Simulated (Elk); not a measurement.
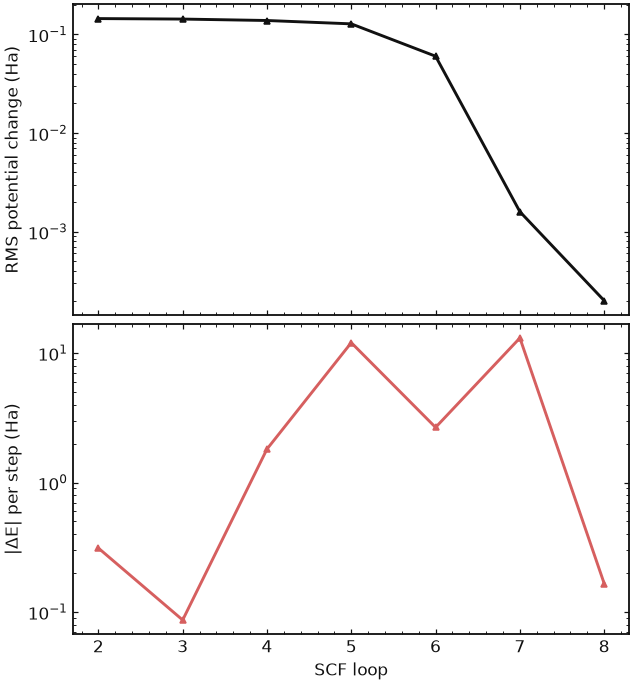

Plot: SCF loops of a calculation: RMS potential change, step-to-step change of the total energy. Re (P-1, 3 atoms in the cell; equal xy, yz and zx shear strains of +3 %); Elk, DFT, PBE, all-electron APW+lo, Dirac cores, scalar-relativistic bands; R·Gmax 8, smearing of 0.027 eV, 12×12×12 k-mesh. The target for the potential change is 10⁻⁶ Ha, and the program also tests an averaged energy change.

It was still iterating, at step 8, when the time limit ended it. The potential change is still falling at the last step (down to 2 × 10⁻⁴). The potential change starts near 0.14 and ends near 2 × 10⁻⁴ Ha.

Run time: the Elk run behind this (3 atoms in its input) was stopped at its time limit after 5.2 min of wall time on one thread of AMD EPYC 9B45 (Zen 5). Command: `OMP_NUM_THREADS=1 elk`. The host was shared with other jobs.
